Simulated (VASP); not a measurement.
# SnSe2: structure and properties in VASP, part 4 of 7

What structure and properties does r2SCAN + rVV10 give SnSe2, and how near are they to the measured ones? The start is a cell from a database of measured crystal structures.

VASP 6.6.1, plane waves and PAW; the level of theory is named at each step.

So far, least gap on mesh and path (eV): step 5 (bands along the symmetry lines (r2SCAN + rVV10)) 0.921. The relaxed cell has a = 3.829, c = 6.221 Å (conventional setting).

## Step 7: Vibrations at Γ (r2SCAN + rVV10)

Level of this step: r2SCAN with rVV10; plane waves and PAW (Sn_d, Se) (VASP).

Zone-centre modes test whether the atoms sit at a minimum within this cell. IBRION = 6 takes the force constants from differences of forces between displaced cells, so the forces must be tight.

INCAR reads:

```
SYSTEM = SnSe2
PREC = Accurate
ENCUT = 400
EDIFF = 1E-08
NELM = 100
ISMEAR = 0
SIGMA = 0.05
LREAL = .FALSE.
ALGO = Normal
METAGGA = R2SCAN
LUSE_VDW = .TRUE.
IVDW_NL = 2
BPARAM = 11.95
CPARAM = 0.0093
LASPH = .TRUE.
NBANDS = 19
LORBIT = 11
LWAVE = .FALSE.
LCHARG = .FALSE.
KPAR = 2
IBRION = 6
NFREE = 2
POTIM = 0.015
ISIF = 2
NSW = 1
```

POSCAR reads:

```
SnSe2
1.0
    3.8293282261      0.0000000000      0.0000000000
   -1.9146641130      3.3162955232      0.0000000000
    0.0000000000      0.0000000000      6.2212929374
Sn Se
1 2
Direct
    0.0000000000      0.0000000000      0.0000000000
    0.3333333333      0.6666666667      0.2535250628
    0.6666666667      0.3333333333      0.7464749372
```

KPOINTS reads:

```
Automatic mesh
0
Gamma
13 13 7
0 0 0
```

Potentials, in the order of the species: Sn_d and Se (PBE family, release 64).

Command:

```sh
mpirun -np 2 vasp_std
```

Log:

```text
[... set-up lines as in an earlier step ...]
 entering main loop
       N       E                     dE             d eps       ncg     rms          rms(c)
Total rVV10 correction in eV:      0.6176621    29.3807389
Total rVV10 correction in eV:      0.6176621    29.3807389
DAV:   1     0.139853532996E+03    0.13985E+03   -0.10912E+04  4887   0.132E+03
DAV:   2    -0.383238243534E+02   -0.17818E+03   -0.17260E+03  5186   0.344E+02
DAV:   3    -0.578048585876E+02   -0.19481E+02   -0.19050E+02  5963   0.109E+02
DAV:   4    -0.584122706850E+02   -0.60741E+00   -0.60640E+00  5739   0.206E+01
DAV:   5    -0.584283134283E+02   -0.16043E-01   -0.16041E-01  6701   0.331E+00    0.579E+00
Total rVV10 correction in eV:      0.6277510    29.3807384
Total rVV10 correction in eV:      0.6277510    29.3807384
DAV:   6    -0.539618250259E+02    0.44665E+01   -0.15507E+00  5701   0.183E+01    0.399E+00
Total rVV10 correction in eV:      0.6401600    29.3807384
Total rVV10 correction in eV:      0.6401600    29.3807384
DAV:   7    -0.539684590667E+02   -0.66340E-02   -0.20134E-01  5411   0.258E+00    0.134E+00
Total rVV10 correction in eV:      0.6445965    29.3807384
Total rVV10 correction in eV:      0.6445965    29.3807384
DAV:   8    -0.539738035541E+02   -0.53445E-02   -0.11486E-02  5226   0.106E+00    0.297E-01
Total rVV10 correction in eV:      0.6462446    29.3807384
Total rVV10 correction in eV:      0.6462446    29.3807384
DAV:   9    -0.539747004742E+02   -0.89692E-03   -0.19954E-03  5492   0.320E-01    0.854E-02
Total rVV10 correction in eV:      0.6465316    29.3807384
Total rVV10 correction in eV:      0.6465316    29.3807384
DAV:  10    -0.539747529715E+02   -0.52497E-04   -0.21151E-04  5659   0.146E-01    0.415E-02
Total rVV10 correction in eV:      0.6467598    29.3807384
Total rVV10 correction in eV:      0.6467598    29.3807384
DAV:  11    -0.539747815689E+02   -0.28597E-04   -0.52889E-05  5172   0.573E-02    0.113E-02
Total rVV10 correction in eV:      0.6468806    29.3807384
Total rVV10 correction in eV:      0.6468806    29.3807384
DAV:  12    -0.539747838897E+02   -0.23207E-05   -0.66805E-06  5571   0.198E-02    0.377E-03
Total rVV10 correction in eV:      0.6469028    29.3807384
Total rVV10 correction in eV:      0.6469028    29.3807384
DAV:  13    -0.539747840871E+02   -0.19743E-06   -0.69376E-07  5369   0.545E-03    0.160E-03
Total rVV10 correction in eV:      0.6469092    29.3807384
Total rVV10 correction in eV:      0.6469092    29.3807384
DAV:  14    -0.539747839406E+02    0.14645E-06   -0.50299E-08  5323   0.177E-03    0.235E-04
Total rVV10 correction in eV:      0.6469093    29.3807384
Total rVV10 correction in eV:      0.6469093    29.3807384
DAV:  15    -0.539747839461E+02   -0.54692E-08   -0.24130E-09  3093   0.387E-04
Total rVV10 correction in eV:      0.6469091    29.3807384
Total rVV10 correction in eV:      0.6469091    29.3807384
Total rVV10 correction in eV:      0.6469093    29.3807384
Total rVV10 correction in eV:      0.6469093    29.3807384
   1 F= -.53974784E+02 E0= -.53974784E+02  d E =-.150635E-12
 Found     4 degrees of freedom:
 Finite differences POTIM= 0.01500 DOF=   4
 bond charge predicted
       N       E                     dE             d eps       ncg     rms          rms(c)
Total rVV10 correction in eV:      0.6469170    29.3807384
Total rVV10 correction in eV:      0.6469170    29.3807384
DAV:   1    -0.539691275743E+02    0.56564E-02   -0.10939E+00 14858   0.581E+00    0.209E-01
Total rVV10 correction in eV:      0.6468954    29.3807383
Total rVV10 correction in eV:      0.6468954    29.3807383
DAV:   2    -0.539740821767E+02   -0.49546E-02   -0.32705E-02 15132   0.133E+00    0.668E-02
Total rVV10 correction in eV:      0.6469006    29.3807383
Total rVV10 correction in eV:      0.6469006    29.3807383
DAV:   3    -0.539741369068E+02   -0.54730E-04   -0.41311E-04 15762   0.159E-01    0.580E-02
Total rVV10 correction in eV:      0.6469079    29.3807383
Total rVV10 correction in eV:      0.6469079    29.3807383
DAV:   4    -0.539741573522E+02   -0.20445E-04   -0.43224E-05 16364   0.545E-02    0.254E-02
Total rVV10 correction in eV:      0.6469138    29.3807383
Total rVV10 correction in eV:      0.6469138    29.3807383
DAV:   5    -0.539741630264E+02   -0.56742E-05   -0.61904E-06 13414   0.189E-02    0.250E-03
Total rVV10 correction in eV:      0.6469136    29.3807383
Total rVV10 correction in eV:      0.6469136    29.3807383
DAV:   6    -0.539741632950E+02   -0.26856E-06   -0.34517E-07 16645   0.459E-03    0.113E-03
Total rVV10 correction in eV:      0.6469133    29.3807383
Total rVV10 correction in eV:      0.6469133    29.3807383
DAV:   7    -0.539741632744E+02    0.20570E-07   -0.55312E-08 13767   0.215E-03    0.196E-04
Total rVV10 correction in eV:      0.6469132    29.3807383
Total rVV10 correction in eV:      0.6469132    29.3807383
DAV:   8    -0.539741632739E+02    0.49340E-09   -0.25548E-09  6811   0.455E-04
Total rVV10 correction in eV:      0.6469131    29.3807383
Total rVV10 correction in eV:      0.6469131    29.3807383
Total rVV10 correction in eV:      0.6469132    29.3807383
Total rVV10 correction in eV:      0.6469132    29.3807383
   2 F= -.53974163E+02 E0= -.53974163E+02  d E =-.152958E-12
[...]
3 F= -.53974163E+02 E0= -.53974163E+02  d E =-.152832E-12
[...]
4 F= -.53973044E+02 E0= -.53973044E+02  d E =-.210808E-12
[...]
5 F= -.53973044E+02 E0= -.53973044E+02  d E =-.210537E-12
[...]
6 F= -.53974385E+02 E0= -.53974385E+02  d E =-.692290E-13
[...]
7 F= -.53974386E+02 E0= -.53974386E+02  d E =-.693867E-13
[...]
8 F= -.53973780E+02 E0= -.53973780E+02  d E =-.284504E-12
 Finite differences progress:
  Degree of freedom:   4/  4
  Displacement:        1/  2
  Total:               7/  8
 bond charge predicted
       N       E                     dE             d eps       ncg     rms          rms(c)
Total rVV10 correction in eV:      0.6474919    29.3807383
Total rVV10 correction in eV:      0.6474919    29.3807383
DAV:   1    -0.539696134583E+02    0.41667E-02   -0.78754E-01  4800   0.380E+00    0.282E-01
Total rVV10 correction in eV:      0.6476044    29.3807385
Total rVV10 correction in eV:      0.6476044    29.3807385
DAV:   2    -0.539737540140E+02   -0.41406E-02   -0.27040E-02  5415   0.932E-01    0.702E-02
Total rVV10 correction in eV:      0.6476146    29.3807385
Total rVV10 correction in eV:      0.6476146    29.3807385
DAV:   3    -0.539737458938E+02    0.81202E-05   -0.83104E-04  6022   0.181E-01    0.423E-02
Total rVV10 correction in eV:      0.6476119    29.3807385
Total rVV10 correction in eV:      0.6476119    29.3807385
DAV:   4    -0.539737324391E+02    0.13455E-04   -0.58648E-05  5524   0.492E-02    0.223E-02
Total rVV10 correction in eV:      0.6476188    29.3807385
Total rVV10 correction in eV:      0.6476188    29.3807385
DAV:   5    -0.539737307866E+02    0.16525E-05   -0.25065E-05  5516   0.312E-02    0.650E-03
Total rVV10 correction in eV:      0.6476150    29.3807385
Total rVV10 correction in eV:      0.6476150    29.3807385
DAV:   6    -0.539737311045E+02   -0.31796E-06   -0.35940E-06  6129   0.133E-02    0.551E-03
Total rVV10 correction in eV:      0.6476111    29.3807385
Total rVV10 correction in eV:      0.6476111    29.3807385
DAV:   7    -0.539737309985E+02    0.10602E-06   -0.65934E-07  5231   0.459E-03    0.181E-03
Total rVV10 correction in eV:      0.6476081    29.3807385
Total rVV10 correction in eV:      0.6476081    29.3807385
DAV:   8    -0.539737310027E+02   -0.41960E-08   -0.99018E-08  5513   0.192E-03
Total rVV10 correction in eV:      0.6476050    29.3807385
Total rVV10 correction in eV:      0.6476050    29.3807385
Total rVV10 correction in eV:      0.6476061    29.3807385
Total rVV10 correction in eV:      0.6476061    29.3807385
   9 F= -.53973731E+02 E0= -.53973731E+02  d E =-.120528E-12
 Finite differences progress:
  Degree of freedom:   4/  4
  Displacement:        2/  2
  Total:               8/  8
```

It took 28 min on 2 MPI ranks of Intel Xeon 6975P-C (Granite Rapids), shared host; peak memory 1.9 GiB.

Parts of OUTCAR (step 7):

```text
   k-points           NKPTS =    126   k-points in BZ     NKDIM =    126   number of bands    NBANDS=     19

   NELECT =      26.0000    total number of electrons

 E-fermi :   3.8551

 k-point     1 :       0.0000    0.0000    0.0000
  band No.  band energies     occupation
    ...
      9       3.0069      2.00000
     10       3.0069      2.00000
     11       3.2988      2.00000
     12       3.2988      2.00000
     13       3.5338      2.00000
     14       5.0153      0.00000
     15       7.1334      0.00000
     16       8.6555      0.00000
     17       8.6556      0.00000
     18      12.2811      0.00000
    ...

  Total        0.0895588      0.0895588      0.2368960      0.0000000      0.0000000      0.0000000
  in kB        1.8161947      1.8161947      4.8040970      0.0000000      0.0000000      0.0000000
  external PRESSURE =       2.8121621 kB  Pullay stress =       0.0000000 kB

 POSITION                                       TOTAL-FORCE (eV/Angst)
 -----------------------------------------------------------------------------------
      0.00000      0.00000      0.00000         0.000000     -0.000000     -0.118311
     -0.00000      2.21086      1.56225        -0.000000      0.000000      0.140109
      1.91466      1.10543      4.64404         0.000000      0.000000     -0.021798
 -----------------------------------------------------------------------------------
    total drift:                                0.000000     -0.000000     -0.000260

  FREE ENERGIE OF THE ION-ELECTRON SYSTEM (eV)
  ---------------------------------------------------
  free  energy   TOTEN  =       -53.9737310027 eV

  energy  without entropy=      -53.9737310027  energy(sigma->0) =      -53.97373100

 Eigenvectors and eigenvalues of the dynamical matrix
 ----------------------------------------------------

   1 f  =    7.495539 THz    47.095862 2PiTHz  250.024278 cm-1    30.999046 meV
             X         Y         Z           dx          dy          dz
      0.000000  0.000000  0.000000    -0.000000    0.000000   -0.754696
     -0.000000  2.210864  1.577254    -0.000000   -0.000000    0.463915
      1.914664  1.105432  4.644039     0.000000   -0.000000    0.463915

   2 f  =    5.693401 THz    35.772696 2PiTHz  189.911426 cm-1    23.546005 meV
             X         Y         Z           dx          dy          dz
      0.000000  0.000000  0.000000    -0.000000    0.000000    0.000000
     -0.000000  2.210864  1.577254    -0.000000   -0.000000    0.707107
      1.914664  1.105432  4.644039     0.000000   -0.000000   -0.707107

   3 f  =    4.435238 THz    27.867424 2PiTHz  147.943623 cm-1    18.342663 meV
             X         Y         Z           dx          dy          dz
      0.000000  0.000000  0.000000    -0.662885   -0.366462   -0.000000
     -0.000000  2.210864  1.577254     0.404044    0.223368    0.000000
      1.914664  1.105432  4.644039     0.404044    0.223368   -0.000000

   4 f  =    4.435238 THz    27.867424 2PiTHz  147.943623 cm-1    18.342663 meV
             X         Y         Z           dx          dy          dz
      0.000000  0.000000  0.000000    -0.366462    0.662885    0.000000
     -0.000000  2.210864  1.577254     0.223368   -0.404044    0.000000
      1.914664  1.105432  4.644039     0.223368   -0.404044    0.000000

   5 f  =    3.681138 THz    23.129269 2PiTHz  122.789530 cm-1    15.223955 meV
             X         Y         Z           dx          dy          dz
      0.000000  0.000000  0.000000     0.000000    0.000000    0.000000
     -0.000000  2.210864  1.577254     0.618835    0.342115   -0.000000
      1.914664  1.105432  4.644039    -0.618835   -0.342115    0.000000

   6 f  =    3.681138 THz    23.129269 2PiTHz  122.789530 cm-1    15.223955 meV
             X         Y         Z           dx          dy          dz
      0.000000  0.000000  0.000000     0.000000   -0.000000    0.000000
     -0.000000  2.210864  1.577254    -0.342115    0.618835    0.000000
      1.914664  1.105432  4.644039     0.342115   -0.618835    0.000000

   7 f/i=    0.009877 THz     0.062062 2PiTHz    0.329476 cm-1     0.040850 meV
             X         Y         Z           dx          dy          dz
      0.000000  0.000000  0.000000     0.000000   -0.000000    0.656075
     -0.000000  2.210864  1.577254     0.000000   -0.000000    0.533651
      1.914664  1.105432  4.644039     0.000000   -0.000000    0.533651

   8 f/i=    0.012730 THz     0.079982 2PiTHz    0.424612 cm-1     0.052645 meV
             X         Y         Z           dx          dy          dz
      0.000000  0.000000  0.000000    -0.468194    0.455064    0.000000
     -0.000000  2.210864  1.577254    -0.384066    0.373295    0.000000
      1.914664  1.105432  4.644039    -0.384066    0.373295    0.000000

   9 f/i=    0.012730 THz     0.079982 2PiTHz    0.424612 cm-1     0.052645 meV
             X         Y         Z           dx          dy          dz
      0.000000  0.000000  0.000000    -0.455064   -0.468194   -0.000000
     -0.000000  2.210864  1.577254    -0.373295   -0.384066   -0.000000
      1.914664  1.105432  4.644039    -0.373295   -0.384066   -0.000000

 ELASTIC MODULI CONTR FROM IONIC RELAXATION (kBar)
 Direction    XX          YY          ZZ          XY          YZ          ZX
 --------------------------------------------------------------------------------
 XX        -129.0892   -122.7362   -325.6027     -0.0000     29.4946      0.0000
 YY        -122.7362   -129.0892   -325.6027     -0.0000    -29.4946     -0.0000
 ZZ        -325.6027   -325.6027   -841.9888     -0.0000     -0.0000      0.0000
 XY          -0.0000     -0.0000     -0.0000     -3.1765     -0.0000     29.4946
 YZ          29.4946    -29.4946     -0.0000     -0.0000   -273.8655     -0.0000
 ZX           0.0000     -0.0000      0.0000     29.4946     -0.0000   -273.8655
 --------------------------------------------------------------------------------

[... 6 parts as in an earlier step ...]

[... 10 further parts left out ...]
```

The last energy, forces, stress and levels in OUTCAR belong to the last displaced cell, not to the cell of POSCAR.

This step gave:

* bands: 19
* irreducible k-points: 126
* pressure of the cell: 0.01250 GPa
* largest force of the cell: 0.001685 eV/Å

Transverse limit, no LO-TO splitting. Modes at Γ, with each element's share of the kinetic energy:

```
mode  frequency (cm⁻¹)  symmetry  Sn %  Se %
   1              -0.4  acoustic    43    57
   2              -0.4  acoustic    43    57
   3              -0.3  acoustic    43    57
   4             122.8        Eg     0   100
   5             122.8        Eg     0   100
   6             147.9        Eu    57    43
   7             147.9        Eu    57    43
   8             189.9       A1g     0   100
   9             250.0       A2u    57    43
```

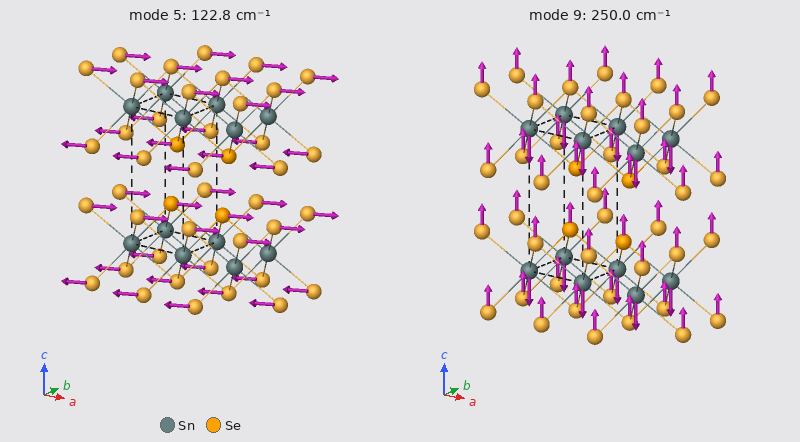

Displacement patterns of modes 5 and 9 at Γ; arrows are exaggerated. 2×1×1 cells are drawn. Some periodic images of atoms are drawn too.

The three acoustic modes lie within 0.4 cm⁻¹ of zero, and all others are real. By the characters of their eigenvectors the optical modes sort into (cm⁻¹) Raman active: Eg 123, A1g 190; infrared active: Eu 148, A2u 250. With a centre of inversion no mode is active in both.

(Part 4 of 7 ends here.)

[Lines on the potential files, build, host, timing and source positions are cut from VASP's logs without a mark.]

[Logs are printed without paths, hosts, clocks, repeated set-up lines and the standing remarks that a program may print on its own settings, such as how far it seeks lower states.]

[Hosts, paths, dates, database ids (printed as entryN), source tags and the programs' standing remarks are cut or masked in the printed files.]

[A measured line is paired with the nearest computed mode of its activity, which favours agreement.]

[In band tables of VASP the shares of atoms and orbitals are scaled to a sum of 1 inside the atoms' spheres.]
